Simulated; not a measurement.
# Al3GaN4: substituted relatives

Aim: put other elements on the sites of Al3GaN4 (Ga → Y), relax each crystal within the symmetry of the start, and see how size, gap and stability follow.

Program: an electronic-structure code. Level of theory: DFT r2SCAN, scalar-relativistic, plane waves, PAW. These are calculated values, not measurements.

1 further run of the same task is left out (set aside as unsound or not needed). Runs told in other sessions of the task aren't counted.

## Step 1: The structure to begin with

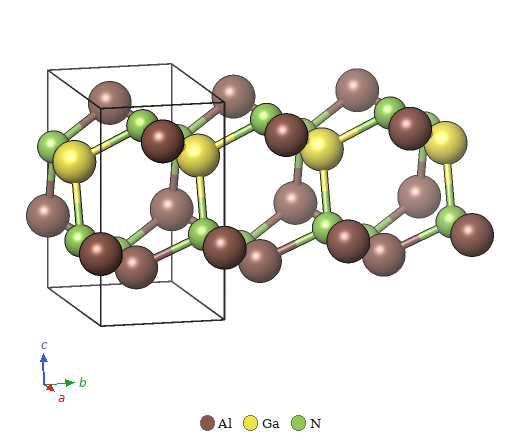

Start, viewed slightly off an axis; aluminium brown, gallium yellow, nitrogen green. 1×3×1 cells are drawn. Atoms on the faces are drawn again on the opposite ones.

As a file:

```
Al Ga N
1.0
     5.03808    0.00000    0.00006
     0.00000    3.12495    0.00000
    -0.00329    0.00000    5.41039
Al Ga N
3 1 4
Direct
  0.50022 0.50000 0.16726
  0.00067 0.50000 0.83490
  0.00100 0.00000 0.33164
  0.49949 0.00000 0.66620
  0.11071 0.00000 0.66632
  0.12268 0.50000 0.16713
  0.62541 0.50000 0.84068
  0.62341 0.00000 0.32586
```

It goes back to an entry of the Materials Project, which need not be the stable form.

This cell was relaxed beforehand with the same method: volume 10.65 Å³/atom, gap on the mesh 4.15 eV.

## Step 2: The substitution Ga → Y

YAl3N4 starts from the relaxed positions of Al3GaN4, with all lengths scaled by 1.056, a guess from tabulated radii.

## Step 3: Quick check of gap, pressure and forces (YAl3N4)

Input file input.yaml:

```yaml
crystal:
  lattice:
    - [5.3189907186, 0.0, 6.43622e-05]
    - [0.0, 3.2991867027, 0.0]
    - [-0.0034742241, 0.0, 5.712060442]
  atoms:
    - { symbol: Al, position: [0.5002216619, 0.5, 0.1672550744] }
    - { symbol: Al, position: [0.0006683707, 0.5, 0.8349019373] }
    - { symbol: Al, position: [0.0010043252, 0.0, 0.3316444639] }
    - { symbol: "Y", position: [0.4994946877, 0.0, 0.6662044643] }
    - { symbol: "N", position: [0.1107069788, 0.0, 0.6663170124] }
    - { symbol: "N", position: [0.1226755896, 0.5, 0.1671322917] }
    - { symbol: "N", position: [0.6254135998, 0.5, 0.8406810066] }
    - { symbol: "N", position: [0.6234137862, 0.0, 0.3258647496] }
basis:
  ecutwfc: 500
kpoints:
  mp_grid: { grid: [4, 6, 4] }
hamiltonian:
  xc: r2scan
scf:
  occupations: { method: gaussian, width: 0.1 }
output:
  forces: true
  stress: true
  eigenvalues: true
```

Launch:

```sh
dft run input.yaml --threads 2 --pin off --max-ram 5120MiB --backend cpu --events-out ev --progress --plain --runs-dir out
```

The program printed, cut to the lines that bear on the results:

```text
Warning: RAYON_NUM_THREADS=2 ignored (pool sized by the plan → 2); use --threads N
[...]
Pseudopotentials: kind: paw
Pseudopotential: Al, paw, valence charge 3, recommended cutoff 500 eV (meta_gga), Al.paw
Pseudopotential: Y, paw, valence charge 11, recommended cutoff 500 eV (meta_gga), Y.paw
Pseudopotential: N, paw, valence charge 5, recommended cutoff 500 eV (meta_gga), N.paw
Functional definition: r2SCAN
[...]
Crystal: 8 atoms, lattice volume = 100.237 Å³
Basis set: ecut = 500 eV, 2527 PW (Γ), exchange–correlation on 160×100×180 points (64 copies of the dense FFT grid, shifted against one another)
Bands: 28, of which v1, the nominal top of the filled ones, is band 20 counted from 1 (19 counted from 0)
[...]
E sigma→0 (E₀):  -7030.657975 eV
Fermi energy:    9.150599 eV
[...]
--- Forces (eV/Å), atoms counted from 1 ---
  atom   1  Al     0.67664001     0.00000000    -0.58924179
  atom   2  Al    -0.92213961     0.00000000     0.33680955
  atom   3  Al    -0.48913659     0.00000000    -0.33904245
  atom   4  Y      0.76727653     0.00000000     0.40103948
  atom   5  N     -4.35487163     0.00000000    -0.09298142
  atom   6  N      0.24201241     0.00000000     0.11635970
  atom   7  N      2.71082577     0.00000000     4.27159145
  atom   8  N      1.36906296     0.00000000    -4.10452604
[...]
--- Stress (GPa, compression-positive) ---
       -1.724233       0.000000      -0.076605
        0.000000       0.213634       0.000000
       -0.076600       0.000000       1.751951
  P = ⅓ Tr σ = 0.0805 GPa (0.805 kbar)
--- Band table (eV; the first three rows and the last of 40) ---
[... band rows left out ...]
[...]
```

It took 11 s on 2 threads of Arm Neoverse V2, shared host; peak memory 0.53 GiB.

Read-out: pressure 0.1 GPa, largest force 5.06 eV/Å, gap on this mesh 2.56 eV. Stress or forces are large, so a loose relaxation on a coarse mesh comes first.

(Part 1 of 3 ends here.)
